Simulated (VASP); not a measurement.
# Nb2AlC: cell size against the level of theory, part 2 of 3

Aim: relax Nb2AlC at several levels and hold each cell against experiment. The start is a computed cell from the Materials Project.

VASP 6.6.1, plane waves and PAW; the level of theory is named at each step.

So far. Step 2 (Relaxation with LDA): It ends with a largest force of 0.003 eV/Å and a pressure of 0.00 GPa. The conventional cell has a = 3.081 and c = 13.753 Å.

## 3. Relaxation with PBEsol

This step: PBEsol; plane waves and PAW (Al, Nb_sv, C) (VASP 6.6.1).

PBEsol restores the gradient expansion of exchange and is tuned for the cells of solids.

File INCAR:

```
SYSTEM = Nb2AlC
PREC = Accurate
ENCUT = 560
EDIFF = 1E-06
NELM = 100
ISMEAR = -1
SIGMA = 0.05
LREAL = .FALSE.
ALGO = Normal
GGA = PS
NBANDS = 41
LASPH = .TRUE.
LORBIT = 11
LWAVE = .FALSE.
LCHARG = .FALSE.
KPAR = 8
IBRION = 2
NSW = 60
ISIF = 3
EDIFFG = -0.01
```

File POSCAR:

```
Nb2AlC
1.0
    3.1225695162      0.0000000000      0.0000000000
   -1.5612847581      2.7042245261      0.0000000000
    0.0000000000      0.0000000000     13.9380655300
Al Nb C
2 4 2
Direct
    0.3333333300      0.6666666700      0.7500000000
    0.6666666700      0.3333333300      0.2500000000
    0.3333333300      0.6666666700      0.0897486000
    0.6666666700      0.3333333300      0.5897486000
    0.6666666700      0.3333333300      0.9102514000
    0.3333333300      0.6666666700      0.4102514000
    0.0000000000      0.0000000000      0.0000000000
    0.0000000000      0.0000000000      0.5000000000
```

File KPOINTS:

```
Automatic mesh
0
Gamma
10 10 2
0 0 0
```

PAW data sets: Al, Nb_sv and C (PBE family, release 64).

On the command line:

```sh
$ mpirun -np 8 vasp_std
```

The log of the run:

```text
[banner, memory and clock lines left out]
running    8 mpi-ranks, on    1 nodes
 distrk:  each k-point on    1 cores,    8 groups
 distr:  one band on    1 cores,    1 groups

 POSCAR found type information on POSCAR AlNbC
 POSCAR found :  3 types and       8 ions
 [... a notice as in an earlier step ...]

 [... a notice as in an earlier step ...]

 LDA part: xc-table for (Slater+PW92), standard interpolation
 POSCAR, INCAR and KPOINTS ok, starting setup
 FFT: planning ... GRIDC
 FFT: planning ... GRID_SOFT
 FFT: planning ... GRID
 WAVECAR not read
 entering main loop
       N       E                     dE             d eps       ncg     rms          rms(c)
DAV:   1     0.769866683132E+03    0.76987E+03   -0.36338E+04  2296   0.171E+03
DAV:   2    -0.111548005743E+02   -0.78102E+03   -0.76069E+03  2778   0.655E+02
DAV:   3    -0.800081845791E+02   -0.68853E+02   -0.67690E+02  3864   0.145E+02
DAV:   4    -0.843987616804E+02   -0.43906E+01   -0.43445E+01  3560   0.325E+01
DAV:   5    -0.847193029896E+02   -0.32054E+00   -0.31890E+00  3911   0.933E+00    0.209E+01
DAV:   6    -0.759251985916E+02    0.87941E+01   -0.55405E+01  3240   0.339E+01    0.598E+00
DAV:   7    -0.759506979483E+02   -0.25499E-01   -0.50122E+00  3688   0.102E+01    0.376E+00
DAV:   8    -0.759213347632E+02    0.29363E-01   -0.55794E-01  3200   0.345E+00    0.166E+00
DAV:   9    -0.759167172311E+02    0.46175E-02   -0.90752E-02  3552   0.190E+00    0.600E-01
DAV:  10    -0.759167477084E+02   -0.30477E-04   -0.19690E-02  3336   0.910E-01    0.101E-01
DAV:  11    -0.759168572366E+02   -0.10953E-03   -0.13793E-03  3416   0.265E-01    0.697E-02
DAV:  12    -0.759169039421E+02   -0.46706E-04   -0.26126E-04  3888   0.108E-01    0.118E-02
DAV:  13    -0.759169030377E+02    0.90440E-06   -0.20990E-05  3008   0.286E-02    0.540E-03
DAV:  14    -0.759169023356E+02    0.70205E-06   -0.31816E-06  2384   0.126E-02
   1 F= -.75916902E+02 E0= -.75907428E+02  d E =-.759169E+02
 curvature:   0.00 expect dE= 0.000E+00 dE for cont linesearch  0.000E+00
 trial: gam= 0.00000 g(F)=  0.108E+00 g(S)=  0.389E+00 ort = 0.000E+00 (trialstep = 0.100E+01)
 search vector abs. value=  0.497E+00
 bond charge predicted
       N       E                     dE             d eps       ncg     rms          rms(c)
DAV:   1    -0.787598227074E+02   -0.28429E+01   -0.14563E+02  3004   0.112E+02    0.170E+01
DAV:   2    -0.761489357205E+02    0.26109E+01   -0.17263E+01  3171   0.335E+01    0.556E+00
DAV:   3    -0.755669020124E+02    0.58203E+00   -0.21141E+00  3847   0.933E+00    0.233E+00
DAV:   4    -0.755841097101E+02   -0.17208E-01   -0.65705E-01  4061   0.298E+00    0.121E+00
DAV:   5    -0.756111848194E+02   -0.27075E-01   -0.75418E-02  3964   0.150E+00    0.967E-01
DAV:   6    -0.756434578859E+02   -0.32273E-01   -0.81872E-02  4122   0.136E+00    0.119E-01
DAV:   7    -0.756444757299E+02   -0.10178E-02   -0.77543E-03  4151   0.479E-01    0.536E-02
DAV:   8    -0.756445699053E+02   -0.94175E-04   -0.89675E-04  3413   0.145E-01    0.303E-02
DAV:   9    -0.756445741214E+02   -0.42160E-05   -0.63154E-05  3591   0.570E-02    0.488E-03
DAV:  10    -0.756445738210E+02    0.30036E-06   -0.31174E-06  2297   0.107E-02
   2 F= -.75644574E+02 E0= -.75637524E+02  d E =0.272329E+00
[... from here on, the cycles between the ionic steps are left out ...]
   3 F= -.76002727E+02 E0= -.75994370E+02  d E =-.858248E-01
   4 F= -.76002773E+02 E0= -.75994433E+02  d E =-.858711E-01
   5 F= -.76002747E+02 E0= -.75994423E+02  d E =-.858443E-01
   6 F= -.76005103E+02 E0= -.75996900E+02  d E =-.235627E-02
   7 F= -.76005152E+02 E0= -.75996963E+02  d E =-.240533E-02
   8 F= -.76005149E+02 E0= -.75996963E+02  d E =-.240264E-02
   9 F= -.76005020E+02 E0= -.75996791E+02  d E =0.128849E-03
 trial-energy change:    0.000129  1 .order    0.000104   -0.000492    0.000700
 step:   0.3468(harm=  0.3738)  dis= 0.00035  next Energy=   -76.005242 (dE=-0.929E-04)
 bond charge predicted
       N       E                     dE             d eps       ncg     rms          rms(c)
DAV:   1    -0.760061811851E+02   -0.11600E-02   -0.42379E-02  3071   0.184E+00    0.251E-01
DAV:   2    -0.760053726454E+02    0.80854E-03   -0.53270E-03  3419   0.566E-01    0.913E-02
DAV:   3    -0.760052172636E+02    0.15538E-03   -0.51282E-04  3596   0.144E-01    0.354E-02
DAV:   4    -0.760052159345E+02    0.13291E-05   -0.19181E-04  3945   0.533E-02    0.192E-02
DAV:   5    -0.760052253558E+02   -0.94213E-05   -0.14761E-05  2958   0.184E-02    0.133E-02
DAV:   6    -0.760052358766E+02   -0.10521E-04   -0.16686E-05  3474   0.178E-02    0.265E-03
DAV:   7    -0.760052373457E+02   -0.14691E-05   -0.17543E-06  1783   0.925E-03    0.128E-03
DAV:   8    -0.760052374592E+02   -0.11353E-06   -0.56690E-07  1452   0.660E-03
  10 F= -.76005237E+02 E0= -.75997035E+02  d E =-.881630E-04
 curvature:  -0.19 expect dE=-0.130E-04 dE for cont linesearch -0.187E-08
 trial: gam= 0.10374 g(F)=  0.810E-05 g(S)=  0.604E-04 ort = 0.234E-05 (trialstep = 0.794E+00)
 search vector abs. value=  0.750E-04
 reached required accuracy - stopping structural energy minimisation
```

Wall time 91 s (8 MPI ranks of Intel Xeon 6975P-C (Granite Rapids), shared host); peak memory 2.9 GiB.

Parts of OUTCAR (step 3):

```text
 Found     28 irreducible k-points:

   NELECT =      66.0000    total number of electrons

 E-fermi :  10.4544

 k-point     1 :       0.0000    0.0000    0.0000
  band No.  band energies     occupation
    ...
     30       9.5386      2.00000
     31      10.0894      1.99865
     32      10.0894      1.99865
     33      10.1183      1.99760
     34      10.1183      1.99760
     35      11.5164      0.00000
     36      11.5164      0.00000
     37      11.6200      0.00000
     38      11.6200      0.00000
     39      12.5515      0.00000
    ...

 k-point     2 :       0.1000   -0.0000    0.0000
  band No.  band energies     occupation
    ...
     30       9.6206      2.00000
     31       9.6554      2.00000
     32       9.7852      2.00000
     33      10.3033      1.90726
     34      10.3404      1.81439
     35      10.8707      0.00048
     36      11.3533      0.00000
     37      11.3897      0.00000
     38      11.4719      0.00000
     39      12.5514      0.00000
    ...

  Total       -0.0690597     -0.0690597      0.0219768      0.0000000      0.0000000      0.0000000
  in kB       -0.9642298     -0.9642298      0.3068458      0.0000000      0.0000000      0.0000000
  external PRESSURE =      -0.5405379 kB  Pullay stress =       0.0000000 kB

  energy-cutoff  :      560.00
  volume of cell :      114.75
      direct lattice vectors                 reciprocal lattice vectors
     3.094029305 -0.000000000  0.000000000     0.323203144  0.186601422 -0.000000000
    -1.547014653  2.679507979  0.000000000     0.000000000  0.373202845 -0.000000000
     0.000000000  0.000000000 13.841245627    -0.000000000 -0.000000000  0.072247833

 POSITION                                       TOTAL-FORCE (eV/Angst)
 -----------------------------------------------------------------------------------
     -0.00000      1.78634     10.38093         0.000000     -0.000000      0.000000
      1.54701      0.89317      3.46031         0.000000      0.000000      0.000000
     -0.00000      1.78634      1.22365        -0.000000     -0.000000      0.006480
      1.54701      0.89317      8.14428        -0.000000      0.000000      0.006480
      1.54701      0.89317     12.61759         0.000000      0.000000     -0.006480
     -0.00000      1.78634      5.69697        -0.000000     -0.000000     -0.006480
      0.00000      0.00000      0.00000         0.000000      0.000000      0.000000
      0.00000      0.00000      6.92062         0.000000     -0.000000      0.000000
 -----------------------------------------------------------------------------------
    total drift:                               -0.000022      0.000013     -0.000001

  FREE ENERGIE OF THE ION-ELECTRON SYSTEM (eV)
  ---------------------------------------------------
  free  energy   TOTEN  =       -76.0052374592 eV

  energy  without entropy=      -75.9888323182  energy(sigma->0) =      -75.99703489

 total charge
# of ion       s       p       d       tot
------------------------------------------
    1        0.425   0.369   0.000   0.794
    2        0.425   0.369   0.000   0.794
    3        2.177   6.059   2.476  10.713
    4        2.177   6.059   2.476  10.713
    5        2.177   6.059   2.476  10.713
    6        2.177   6.059   2.476  10.713
    7        0.889   1.546   0.000   2.435
    8        0.889   1.546   0.000   2.435
--------------------------------------------------
tot         11.334  28.068   9.905  49.308

[... 9 parts as in an earlier step ...]

[... 5 further parts left out ...]
```

The PAW data sets were made with PBE, which is usual practice but a small mismatch for other functionals.

Step by step:

| step | energy less that of the first step (eV) | largest force (eV/Å) | pressure (GPa) | volume (Å³) |
| --- | --- | --- | --- | --- |
| 1 | 0.0000 | 0.7470 | -6.31 | 117.69 |
| 2 | 0.2723 | 1.3629 | 16.03 | 108.10 |
| 3 | -0.0858 | 0.1464 | 0.15 | 114.40 |
| 4 | -0.0859 | 0.1330 | 0.29 | 114.34 |
| 5 | -0.0858 | 0.1193 | 0.43 | 114.27 |
| 6 | -0.0882 | 0.0033 | 0.21 | 114.59 |
| 7 | -0.0883 | 0.0220 | 0.20 | 114.64 |
| 8 | -0.0882 | 0.0283 | 0.17 | 114.65 |
| 9 | -0.0881 | 0.0268 | -0.38 | 114.91 |
| 10 | -0.0883 | 0.0065 | -0.05 | 114.75 |

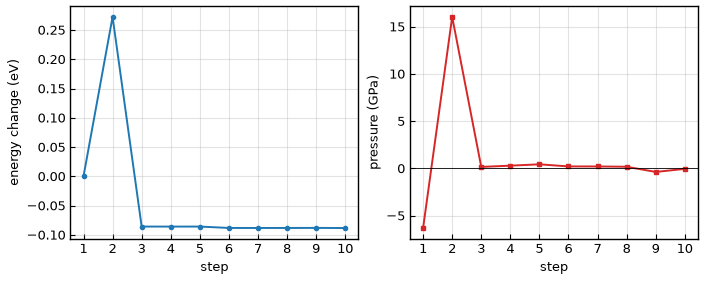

Energy and pressure along the relaxation.

| conventional cell, symmetrised | before | after | change |
| --- | --- | --- | --- |
| a (Å) | 3.123 | 3.094 | -0.9 % |
| b (Å) | 3.123 | 3.094 | -0.9 % |
| c (Å) | 13.938 | 13.841 | -0.7 % |
| volume (Å³/atom) | 14.71 | 14.34 | -2.5 % |

The atoms that moved most (Å, as changes of fractional coordinates times the final cell):

```
atom     dx     dy      dz  length
 Nb6  0.000  0.000   0.019   0.019
 Nb3  0.000  0.000  -0.019   0.019
 Nb4  0.000  0.000  -0.019   0.019
 Nb5  0.000  0.000   0.019   0.019
```

The relaxed structure:

```xyz
8
Lattice="3.0940 0.0000 0.0000 -1.5470 2.6795 0.0000 0.0000 0.0000 13.8412" Properties=species:S:1:pos:R:3 pbc="T T T"
Al    0.0000    1.7863   10.3809
Al    1.5470    0.8932    3.4603
Nb    0.0000    1.7863    1.2237
Nb    1.5470    0.8932    8.1443
Nb    1.5470    0.8932   12.6176
Nb    0.0000    1.7863    5.6970
C     0.0000    0.0000    0.0000
C     0.0000    0.0000    6.9206
```

This step gave:

```
free energy (TOTEN)             : -76.0052 eV
energy at zero smearing         : -75.9970 eV
Fermi energy                    : 10.45 eV
pressure                        : -0.05405 GPa
SCF cycles over all ionic steps : 80
```

It ends at 14.34 Å³/atom, -2.5 % from the start, with -0.05 GPa left. The conventional cell has a = 3.094 and c = 13.841 Å.

## 4. Relaxation with r2SCAN

This step: r2SCAN; plane waves and PAW (Al, Nb_sv, C) (VASP 6.6.1).

r2SCAN adds the kinetic-energy density, costs more than a GGA and is run with LASPH.

Edit INCAR of step 3 so:

```diff
@@ -9,5 +9,5 @@
 ALGO = Normal
-GGA = PS
+METAGGA = R2SCAN
+LASPH = .TRUE.
 NBANDS = 41
-LASPH = .TRUE.
 LORBIT = 11
```

POSCAR is that of step 3.

KPOINTS is that of step 3.

On the command line:

```sh
$ mpirun -np 8 vasp_std
```

The log of the run:

```text
[banner, memory and clock lines left out]
running    8 mpi-ranks, on    1 nodes
[...]
[... a notice as in an earlier step ...]

 [... a notice as in an earlier step ...]

 LDA part: xc-table for (None), standard interpolation
 POSCAR, INCAR and KPOINTS ok, starting setup
[...]
entering main loop
       N       E                     dE             d eps       ncg     rms          rms(c)
DAV:   1     0.714844816321E+03    0.71484E+03   -0.37463E+04  2296   0.177E+03
DAV:   2    -0.914986362620E+02   -0.80634E+03   -0.78495E+03  2780   0.678E+02
DAV:   3    -0.165232474192E+03   -0.73734E+02   -0.72443E+02  3912   0.151E+02
DAV:   4    -0.170937978145E+03   -0.57055E+01   -0.56486E+01  3760   0.357E+01
[...]
DAV:  13    -0.137537672718E+03    0.50956E-05   -0.14856E-05  3400   0.259E-02    0.637E-03
DAV:  14    -0.137537670577E+03    0.21415E-05   -0.38862E-06  2232   0.157E-02    0.324E-03
DAV:  15    -0.137537670677E+03   -0.99889E-07   -0.14049E-06  2056   0.680E-03
   1 F= -.13753767E+03 E0= -.13752616E+03  d E =-.137538E+03
[... from here on, the cycles between the ionic steps are left out ...]
   2 F= -.13749087E+03 E0= -.13748216E+03  d E =0.468051E-01
   3 F= -.13755597E+03 E0= -.13754568E+03  d E =-.182989E-01
   4 F= -.13755597E+03 E0= -.13754570E+03  d E =-.182977E-01
   5 F= -.13755805E+03 E0= -.13754820E+03  d E =-.208023E-02
   6 F= -.13755810E+03 E0= -.13754833E+03  d E =-.213581E-02
   7 F= -.13755810E+03 E0= -.13754833E+03  d E =-.213372E-02
   8 F= -.13755811E+03 E0= -.13754822E+03  d E =-.828214E-05
 trial-energy change:   -0.000008  1 .order   -0.000022   -0.000120    0.000076
 step:   0.4614(harm=  0.5578)  dis= 0.00033  next Energy=  -137.558131 (dE=-0.287E-04)
 reached required accuracy - stopping structural energy minimisation
```

Wall time 3.4 min (8 MPI ranks); peak memory 3 GiB; 22 min of CPU time.

OUTCAR, selected parts (step 4):

```text
  Total       -0.0797731     -0.0797731     -0.0780931     -0.0000000      0.0000000      0.0000000
  in kB       -1.0956388     -1.0956388     -1.0725659     -0.0000000      0.0000000      0.0000000
  external PRESSURE =      -1.0879479 kB  Pullay stress =       0.0000000 kB

 POSITION                                       TOTAL-FORCE (eV/Angst)
 -----------------------------------------------------------------------------------
     -0.00000      1.79483     10.45356        -0.000000     -0.000000     -0.000000
      1.55436      0.89741      3.48452         0.000000      0.000000     -0.000000
     -0.00000      1.79483      1.23836         0.000000      0.000000     -0.009935
      1.55436      0.89741      8.20739        -0.000000     -0.000000     -0.009935
      1.55436      0.89741     12.69972        -0.000000     -0.000000      0.009935
     -0.00000      1.79483      5.73068         0.000000      0.000000      0.009935
     -0.00000      0.00000      0.00000         0.000000     -0.000000     -0.000000
     -0.00000     -0.00000      6.96904         0.000000     -0.000000     -0.000000
 -----------------------------------------------------------------------------------
    total drift:                               -0.000022      0.000013     -0.000001

  FREE ENERGIE OF THE ION-ELECTRON SYSTEM (eV)
  ---------------------------------------------------
  free  energy   TOTEN  =      -137.5581103826 eV

  energy  without entropy=     -137.5383299862  energy(sigma->0) =     -137.54822018

[... 2 parts as in an earlier step ...]

[... 2 further parts left out ...]
[key lines of the parts left out:]
E-fermi :  10.4534
```

The steps of the relaxation:

```
step  energy less that of the first step (eV)  largest force (eV/Å)  pressure (GPa)  volume (Å³)
   1                                   0.0000                0.4090           -2.68       117.69
   2                                   0.0468                0.5271            6.44       113.55
   3                                  -0.0183                0.1079            0.32       116.23
   4                                  -0.0183                0.1016            0.37       116.20
   5                                  -0.0204                0.0041            0.11       116.51
   6                                  -0.0204                0.0141            0.07       116.57
   7                                  -0.0204                0.0178            0.05       116.58
   8                                  -0.0204                0.0099           -0.11       116.65
```

```csv
"conventional cell, symmetrised",before,after,change
a (Å),3.123,3.109,-0.4 %
b (Å),3.123,3.109,-0.4 %
c (Å),13.938,13.938,+0.0 %
volume (Å³/atom),14.71,14.58,-0.9 %
```

The atoms that moved most (Å, as changes of fractional coordinates times the final cell):

| atom | dx | dy | dz | length |
| --- | --- | --- | --- | --- |
| Nb3 | 0.000 | 0.000 | -0.013 | 0.013 |
| Nb4 | 0.000 | 0.000 | -0.013 | 0.013 |
| Nb5 | 0.000 | 0.000 | 0.013 | 0.013 |
| Nb6 | 0.000 | 0.000 | 0.013 | 0.013 |

Final coordinates:

```cif
data_structure
_symmetry_space_group_name_H-M 'P 1'
_symmetry_Int_Tables_number 1
_cell_length_a 3.1087
_cell_length_b 3.1087
_cell_length_c 13.9381
_cell_angle_alpha 90.000
_cell_angle_beta 90.000
_cell_angle_gamma 120.000
_cell_volume 116.65
loop_
_atom_site_label
_atom_site_type_symbol
_atom_site_fract_x
_atom_site_fract_y
_atom_site_fract_z
_atom_site_occupancy
Al1 Al 0.33333 0.66667 0.75000 1
Al2 Al 0.66667 0.33333 0.25000 1
Nb3 Nb 0.33333 0.66667 0.08885 1
Nb4 Nb 0.66667 0.33333 0.58885 1
Nb5 Nb 0.66667 0.33333 0.91115 1
Nb6 Nb 0.33333 0.66667 0.41115 1
C7 C 0.00000 0.00000 0.00000 1
C8 C 0.00000 0.00000 0.50000 1
```

It ends at 14.58 Å³/atom, -0.9 % from the start, with -0.11 GPa left. The conventional cell has a = 3.109 and c = 13.938 Å.

(Continued in part 3 of 3.)

[Lines on the potential files, build, host, timing and source positions are cut from VASP's logs without a mark.]

[Logs are printed without paths, hosts, clocks, repeated set-up lines and the standing remarks that a program may print on its own settings, such as how far it seeks lower states.]

[Hosts, paths, dates, database ids (printed as entryN), source tags and the programs' standing remarks are cut or masked in the printed files.]

[A measured line is paired with the nearest computed mode of its activity, which favours agreement.]

[In band tables of VASP the shares of atoms and orbitals are scaled to a sum of 1 inside the atoms' spheres.]
